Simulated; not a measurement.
# Vibrational spectrum of crystalline RbBr

RbBr (space group Fm3̄m, No. 225), a = 6.883 Å. Frequencies computed with PBE+D3(BJ) in Quantum ESPRESSO and phonopy by finite displacements in a 2 × 2 × 2 supercell (a plane-wave cutoff of 544 eV and 4 × 4 × 4 k-points for the unit cell), at the computed lattice constants. The density of states is smoothed a little.

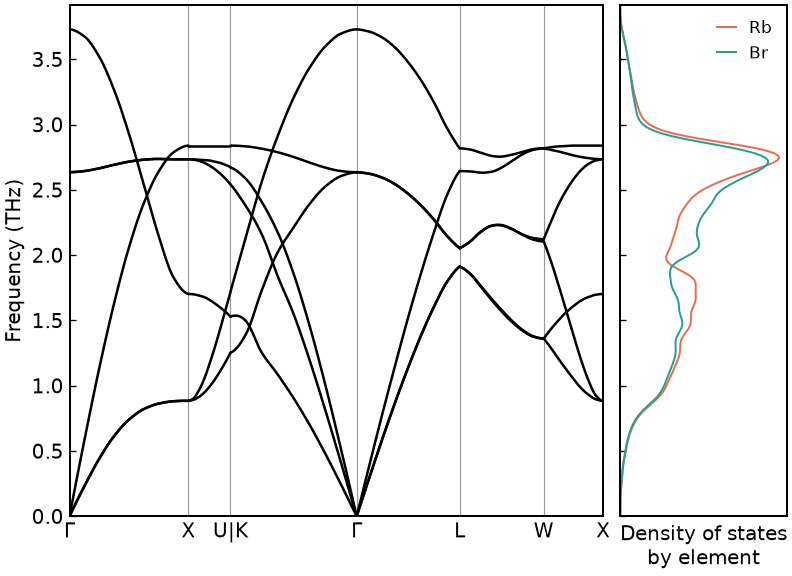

Six branches are drawn, three for each of the two atoms of the primitive cell. The top of the dispersion is 3.73 THz, reached at Γ. The density of states peaks near 2.73 THz; half of all modes lie below 2.22 THz. Along Γ–X, for example, the two lowest branches coincide: they are the transverse acoustic pair, which reaches 0.88 THz at X. At 300 K the thermal energy kT corresponds to 6.25 THz; the harmonic heat capacity then reaches 99 % of the classical 3R per mole of atoms. The zero-point energy comes to 13.0 meV per atom. The LO–TO splitting is included. It puts the highest mode at Γ, approached from X, at 3.73 THz; without it all modes there would lie at 2.63 THz or below.

Wall times in the study that this comes from, which may hold more runs than are used here (PBE+D3(BJ), RbBr, cutoff 40 Ry), on shared hosts:

| program | run | atoms | k-mesh | supercell | hardware | runs | wall time |
| --- | --- | --- | --- | --- | --- | --- | --- |
| Quantum ESPRESSO's pw.x | SCF | 2 | 4×4×4 | – | 8 MPI ranks of Arm Neoverse N1 | 1 | 3.5 s |
| Quantum ESPRESSO's pw.x | cell relaxation | 2 | 6×6×6 | – | 8 MPI ranks of Arm Neoverse N1 | 1 | 27 s |
| Quantum ESPRESSO's pw.x | SCF | 2 | 8×8×8 | – | 8 MPI ranks of Arm Neoverse N1 | 1 | 6.4 s |
| Quantum ESPRESSO's d3hess.x | Hessian of the dispersion term | 2 | 8×8×8 | – | 1 thread of Arm Neoverse N1 | 1 | 2.1 s |
| Quantum ESPRESSO's ph.x | phonons by linear response | 2 | 8×8×8 | – | 8 MPI ranks of Arm Neoverse N1 | 1 | 2.1 min |
| Quantum ESPRESSO's pw.x | SCF | 16 in the unit cell | 2×2×2 | 2×2×2 | 4 MPI ranks of Arm Neoverse N1 | 2 | 3.2 to 3.5 min each |

Each time is that of one step. Some steps read the files of earlier runs, which need not all be listed here.

[This study's Quantum ESPRESSO runs used version 7.5.]
